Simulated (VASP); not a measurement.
# The band structure of YSb, by element

YSb in the cubic space group Fm3̄m, a = 5.996 Å. Calculated in VASP with the LDA functional (11 × 11 × 11 k-points). The size of the dots shows how much of each state lies on each element, as shares of the weight projected on atoms.

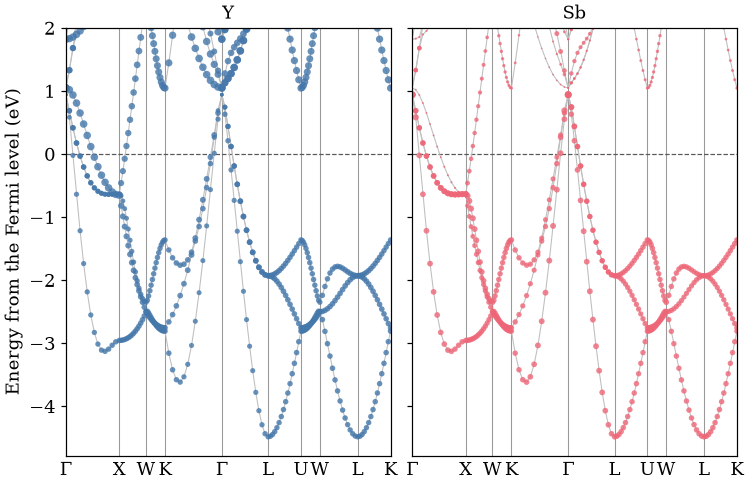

Within 0.3 eV of the Fermi level the states on these lines have 58 % of their weight on Y and 42 % on Sb. Spin–orbit coupling is left out; with Sb in the crystal it would split and shift some of these bands, gaps included.

Run time: 1.7 min on 2 MPI ranks of AMD EPYC 7R43 (Zen 3), shared host (VASP, SCF and bands, LDA, YSb, 2 atoms, k-mesh 11×11×11, cutoff 400 eV).
